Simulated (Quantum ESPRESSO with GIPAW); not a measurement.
# NMR shielding of GaN under strain

GaN, hexagonal, space group P6₃mc (No. 186). The magnetic shielding tensors come from a GIPAW calculation (PBEsol, Quantum ESPRESSO), with the atoms relaxed in each cell. The cell was strained in the basal plane alone, with the height of the cell held, from −1.5 to 1.5 %. Lines are parabolas through the points.

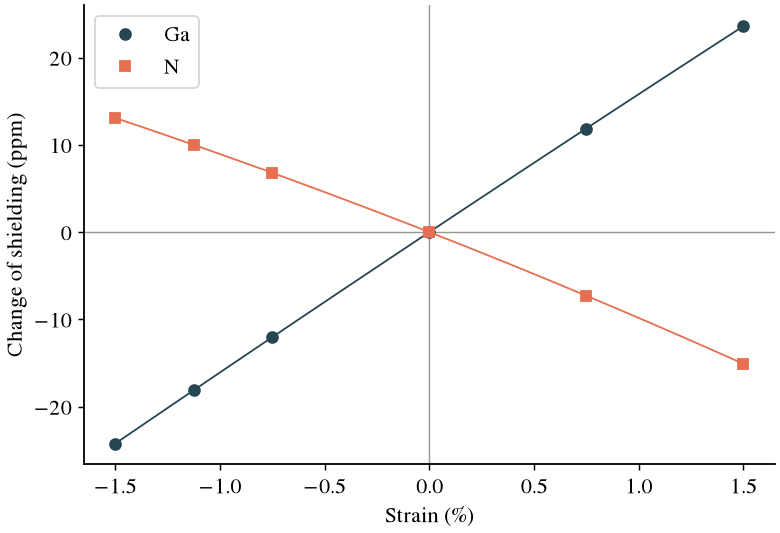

| strain (%) | mean bond at Ga (Å) | Ga (ppm) | N (ppm) |
| --- | --- | --- | --- |
| −1.5 | 1.925 | 1311.9 | 123.8 |
| −1.1 | 1.929 | 1318.0 | 120.7 |
| −0.8 | 1.934 | 1324.1 | 117.4 |
| 0.0 | 1.944 | 1336.1 | 110.7 |
| 0.8 | 1.954 | 1348.0 | 103.4 |
| 1.5 | 1.964 | 1359.7 | 95.6 |

Ga moves more, by 15.9 ppm for 1 % of strain near zero. The shift changes the opposite way, as it counts down from a reference: δ = σ(reference) − σ. N moves the other way. Zero strain is the given cell, which needn't be this functional's own rest cell.

Measured cost of this study's runs, whether or not they are used above (PBEsol, GaN, 4 atoms, k-mesh 10×10×6, cutoff 70 Ry), all on 4 MPI ranks of Arm Neoverse V1, shared host:

| program | run | runs | wall time |
| --- | --- | --- | --- |
| Quantum ESPRESSO's pw.x | SCF | 6 | 50 to 81 s each |
| Quantum ESPRESSO's gipaw.x | NMR shieldings | 6 | 6.6 to 11 min each |

Each time is that of one step. Some steps read the files of earlier runs, which need not all be listed here.

[This study's Quantum ESPRESSO runs used a patched development version (8.0dev).]
